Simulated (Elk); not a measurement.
# BaCoSO: parallel, opposed and spinless runs

Aim: find out whether BaCoSO carries moments, and which collinear order costs least.

Program: Elk 11.2.3 (patched build). Level of theory: PBE with U = 3.50 eV on Co d; all-electron APW+lo, Dirac cores, scalar-relativistic bands. Results are calculated unless marked as measured.

**Measured values to reproduce.**

For BaCoSO, orthorhombic, BaZnSO type (powder from earlier work), “Magnetic and Electronic Properties of Single-Crystalline BaCoSO” (2019, arxiv:1911.03076) quotes earlier work: moment (Co ordered moment, earlier neutron powder diffraction) 2.75 ± 0.02 μB [Literature value quoted for comparison; measurement temperature not stated; this work's …].

Report form: the programs' logs are mostly left out.

### Step 1. Set-up

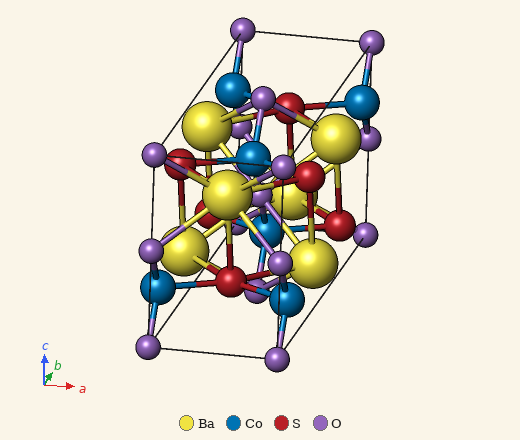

Start, viewed slightly off an axis; barium yellow, cobalt blue, sulfur red, oxygen purple. This picture shows the conventional cell, with its axes. Some periodic images of atoms are drawn too.

Coordinates:

```cif
data_structure
_symmetry_space_group_name_H-M 'P 1'
_symmetry_Int_Tables_number 1
_cell_length_a 6.7648
_cell_length_b 6.7648
_cell_length_c 6.1795
_cell_angle_alpha 90.000
_cell_angle_beta 90.000
_cell_angle_gamma 145.293
_cell_volume 161.02
loop_
_atom_site_label
_atom_site_type_symbol
_atom_site_fract_x
_atom_site_fract_y
_atom_site_fract_z
_atom_site_occupancy
Ba1 Ba 0.61362 0.38638 0.25000 1
Ba2 Ba 0.38638 0.61362 0.75000 1
Co3 Co 0.90564 0.09436 0.25000 1
Co4 Co 0.09436 0.90564 0.75000 1
S5 S 0.30957 0.69043 0.25000 1
S6 S 0.69043 0.30957 0.75000 1
O7 O 0.00000 0.00000 0.50000 1
O8 O 0.00000 0.00000 0.00000 1
```

The cell comes from a database of computed structures and need not be the stable phase.

### Step 2. Order 1, typed as ferro ++

Parallel moments need no larger cell; this start tests for a ferromagnetic state only. A Hubbard term is added for the open shell, at a value in common use.

The last three numbers of an atom's line are a seed field in its sphere. It points against the wanted moment and shrinks by the factor reducebf each loop.

elk.in reads:

```
tasks
  0
  33
  73

xctype
  20

rgkmax
  7.0

nempty
  8

swidth
  0.001837

reducebf
  0.6

epsengy
  1e-05

maxscl
  100

lmaxi
  3

spinpol
  .true.

sppath
  './'

avec
  3.81291929892 -12.20176694492 0.00000000000
  3.81291929892 12.20176694492 0.00000000000
  0.00000000000 0.00000000000 11.67764573507

atoms
  4
  'Ba.in'
  2
  0.6136220000 0.3863780000 0.2500000000   0.000000 0.000000 0.000000
  0.3863780000 0.6136220000 0.7500000000   0.000000 0.000000 0.000000
  'Co.in'
  2
  0.9056390000 0.0943610000 0.2500000000   0.000000 0.000000 -0.300000
  0.0943610000 0.9056390000 0.7500000000   0.000000 0.000000 -0.300000
  'S.in'
  2
  0.3095670000 0.6904330000 0.2500000000   0.000000 0.000000 0.000000
  0.6904330000 0.3095670000 0.7500000000   0.000000 0.000000 0.000000
  'O.in'
  2
  0.0000000000 0.0000000000 0.5000000000   0.000000 0.000000 0.000000
  0.0000000000 0.0000000000 0.0000000000   0.000000 0.000000 0.000000

ngridk
  6 6 4

dft+u
  1 1
  2 2 0.128623 0.000000

plot3d
  0 0 0
  1 0 0
  0 1 0
  0 0 1
  34 34 31
```

Started as:

```console
> OMP_NUM_THREADS=8 elk
```

Elapsed: 11 min, on 8 threads of Arm Neoverse V2, shared host; peak memory 1.4 GiB; 75 min of CPU time.

Spin moment in the muffin-tin sphere by atom:

| atom | spin moment in the muffin-tin sphere (μB) |
| --- | --- |
| Ba1 | 0.01 |
| Ba2 | 0.01 |
| Co3 | 2.55 |
| Co4 | 2.55 |
| S5 | 0.08 |
| S6 | 0.08 |
| O7 | 0.14 |
| O8 | 0.14 |

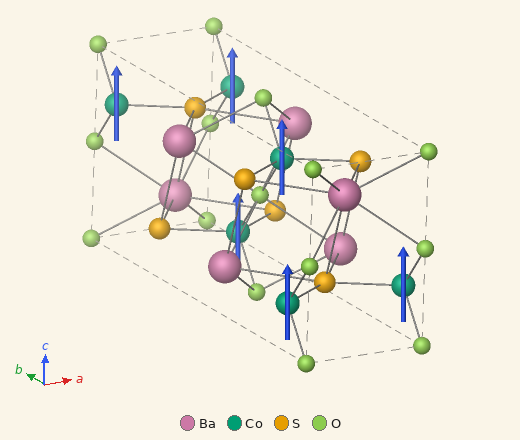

Spin moment in the muffin-tin sphere as arrows, the longest 2.55 μB. Up and down stand for the sign. Arrows give size and sign along the axis of quantisation, drawn up and down the page. Some periodic images of atoms are drawn too.

This step gave:

- density of states at the Fermi level: 3.22e-6 states/eV/cell
- moment between the spheres: 0.4482 μB
- magnetization: 6.000 μB
- final state: ferromagnetic

After 29 cycles the largest moment stands at 2.55 μB.

### Step 3. Start 2: antiferro +-

Another pattern of signs weighs the neighbour shells otherwise.

elk.in, as its differences from that of step 2:

```diff
@@ -2,4 +2,2 @@
   0
-  33
-  73
 
@@ -49,3 +47,3 @@
   0.9056390000 0.0943610000 0.2500000000   0.000000 0.000000 -0.300000
-  0.0943610000 0.9056390000 0.7500000000   0.000000 0.000000 -0.300000
+  0.0943610000 0.9056390000 0.7500000000   0.000000 0.000000 0.300000
   'S.in'
@@ -65,8 +63 @@
   2 2 0.128623 0.000000
-
-plot3d
-  0 0 0
-  1 0 0
-  0 1 0
-  0 0 1
-  34 34 31
```

Started as:

```console
> OMP_NUM_THREADS=8 elk
```

Elapsed: 12 min, on 8 threads; peak memory 1.4 GiB.

Spin moment in the muffin-tin sphere by atom:

| atom | spin moment in the muffin-tin sphere (μB) |
| --- | --- |
| Ba1 | 0.00 |
| Ba2 | 0.00 |
| Co3 | 2.49 |
| Co4 | -2.49 |
| S5 | 0.05 |
| S6 | -0.05 |
| O7 | 0.00 |
| O8 | 0.00 |

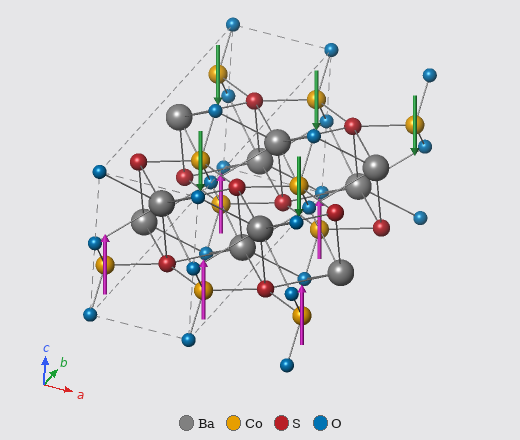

Spin moment in the muffin-tin sphere as arrows, the longest 2.49 μB. Up and down stand for the sign. Arrows give size and sign along the axis of quantisation, drawn up and down the page. The two directions have two colours. 2×1×1 conventional cells are drawn. Some periodic images of atoms are drawn too.

Read from the output:

| Item | Value |
| --- | --- |
| density of states at the Fermi level | 1.03e-8 states/eV/cell |
| moment between the spheres | 0 μB |
| magnetization | 0 μB |
| final state | antiferromagnetic |

It lies 66.9 meV a seeded atom under the first start, and its largest moment is 2.49 μB against 2.55 μB.

### Step 4. Order 3, typed as no spin polarisation

This run holds no moments, which gives a state to set the others against.

elk.in, as its differences from that of step 3:

```diff
@@ -15,5 +15,2 @@
 
-reducebf
-  0.6
-
 epsengy
@@ -26,5 +23,2 @@
   3
-
-spinpol
-  .true.
 
@@ -46,4 +40,4 @@
   2
-  0.9056390000 0.0943610000 0.2500000000   0.000000 0.000000 -0.300000
-  0.0943610000 0.9056390000 0.7500000000   0.000000 0.000000 0.300000
+  0.9056390000 0.0943610000 0.2500000000   0.000000 0.000000 0.000000
+  0.0943610000 0.9056390000 0.7500000000   0.000000 0.000000 0.000000
   'S.in'
```

Started as:

```console
> OMP_NUM_THREADS=8 elk
```

Wall time 12 min (8 threads); peak memory 1.1 GiB.

The energy still jumps by eV from cycle to cycle: the cycles are not settling, and other mixing or another start is needed.

After 100 loops the RMS change of the potential stands at 1e-02 Ha, and it does not fall steadily.

### Step 5. Ranking

These are free energies at a smearing of 0.05 eV, so its entropy term is in the differences. They are divided by the number of seeded atoms, so that cells of unlike size compare.

Orders:

| start | final state | typed order kept | energy over the lowest (meV a seeded atom) | largest sphere moment (μB) | net moment (μB a primitive cell) | DOS at the Fermi level (states/eV a primitive cell) | mesh matched | CPU time (s) |
| --- | --- | --- | --- | --- | --- | --- | --- | --- |
| ferro ++ | ferromagnetic | yes | 66.94 | 2.553 | 6 | 0 | yes | 4512 |
| antiferro +- | antiferromagnetic | yes | 0 | 2.486 | 0 | 0 | yes | 4542 |

### Step 6. What came out

* lowest state found: antiferromagnetic (typed antiferro +-)
* largest site moment: 2.49 μB
* next state: ferromagnetic, 66.9 meV a seeded atom higher

What this shows: The lowest state found is antiferromagnetic, reached from the start antiferro +-, with moments up to 2.49 μB. The next state costs 67 meV a seeded atom. 1 start gave no converged result and is missing from the ranking; the run without spin is the one. This is the lowest of 2 finished starts, no proof of the ground state. Computed site moments are spin alone, inside the muffin-tin sphere; measured ones also hold the orbital part and what lies outside the sphere, and fluctuations can lower them. With a GGA and lmaxo under 10 this build's totals carry angular errors that reach some ten meV an atom in oxides, so smaller differences are in doubt. Under a U a part-filled d shell can order its orbitals; no such lower state was searched for, and the cell's symmetry can forbid it.

Comparison with the measured values:

```
        quantity  measured  PBE with U = 3.50 eV on Co d
moment (Co) (μB)      2.75                 2.49 (-9.6 %)
```

Measured values from arxiv:1911.03076 (2019).

How well it matches: The moment is off by -9.6 %. No cell relaxation is part of this session.

[Logs and program files are shortened in this print: banners, set-up blocks, solver, clock and traceback lines can be left out without a mark of their own.]

[Logs are printed without paths, hosts, clocks, repeated set-up lines and the standing remarks that a program may print on its own settings, such as how far it seeks lower states.]

[Hosts, paths, dates, database ids (printed as entryN), source tags and the programs' standing remarks are cut or masked in the printed files.]

[Where a cell is said to come from a database of computed structures, the database is the Materials Project.]
